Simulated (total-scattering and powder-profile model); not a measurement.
# Reading crystallite size from peak widths: Al₂NiO₄

Al₂NiO₄, orthorhombic, space group Imma (No. 74), with a = 5.614 Å, b = 5.728 Å and c = 8.048 Å (computed by DFT). The lines were simulated for X-rays of 0.4959 Å with everything equal but the crystallites: large ones, ones of 100 nm and 12 nm, and ones with a microstrain of 0.4 %. The left panel shows the shape that the simulation gives one line, without its neighbours; the right one shows the widths of all lines.

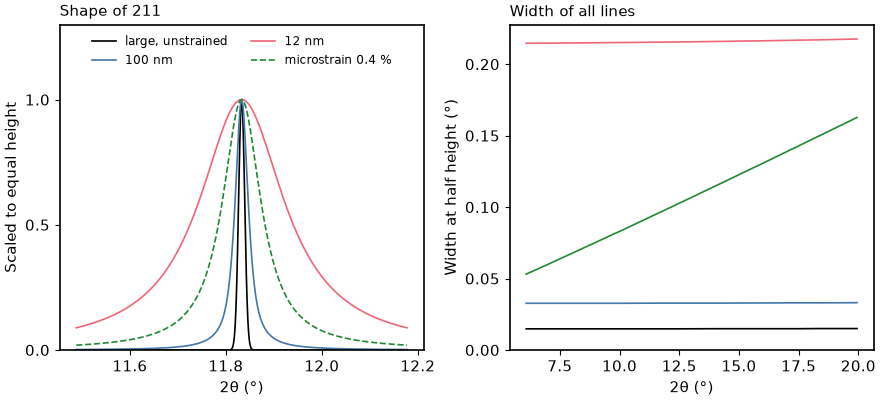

(211) at 11.8° is 0.015° wide for large, unstrained crystallites, which is the instrument's share, and 0.215° for crystallites of 12 nm. Scherrer's formula D = 0.9λ/(β cos θ), with the difference of 0.201° as β, gives 12.8 nm, close to the 12 nm put in. Microstrain, a spread of the lattice constants, broadens lines by 4ε tan θ and so acts most at high angles (0.053° to 0.163° wide over this range at 0.4 %), while the size broadens them by 1/cos θ, nearly evenly at low angles. That difference tells the two apart. Whether Al₂NiO₄ takes this structure at room conditions isn't tested here.
